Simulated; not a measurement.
# Monte Carlo simulation of the spins in Fe₂Si

Fe₂Si in the trigonal space group P3̄m1, a = 4.052 Å and c = 5.085 Å. Classical Heisenberg spins (576 of them), simulated by Monte Carlo with exchange couplings computed with PBEsol.

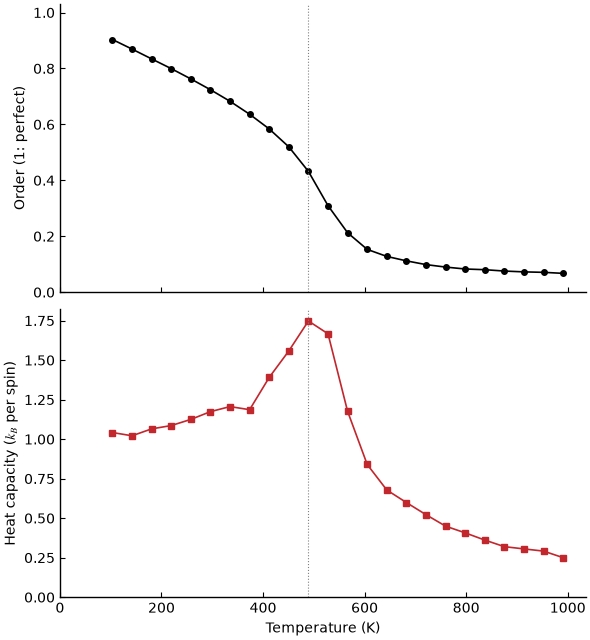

The heat capacity peaks near 489 K, where the ferromagnetic order breaks down; the grid of temperatures makes this uncertain by some 39 K. Mean-field theory with the same couplings puts the transition at 867 K, about 80 % higher, because it leaves out the fluctuations of neighbouring spins. Couplings and temperature belong to the order that was computed; the real material may order differently. Above the peak a little order remains because the simulated piece of crystal is finite, and the scatter of the points is statistical. Towards low temperature the heat capacity tends to one k_B per spin, not to zero: the spins are classical vectors.

The run (SCF, exchange couplings and bands, from a saved state, PBEsol, spin-polarised, Fe2Si, 6 atoms, k-mesh 10×10×8, cutoff 420 eV) took 9 min on 4 threads of Intel Xeon Platinum 8559C (Emerald Rapids), shared host. The earlier runs whose files it reads are not counted.
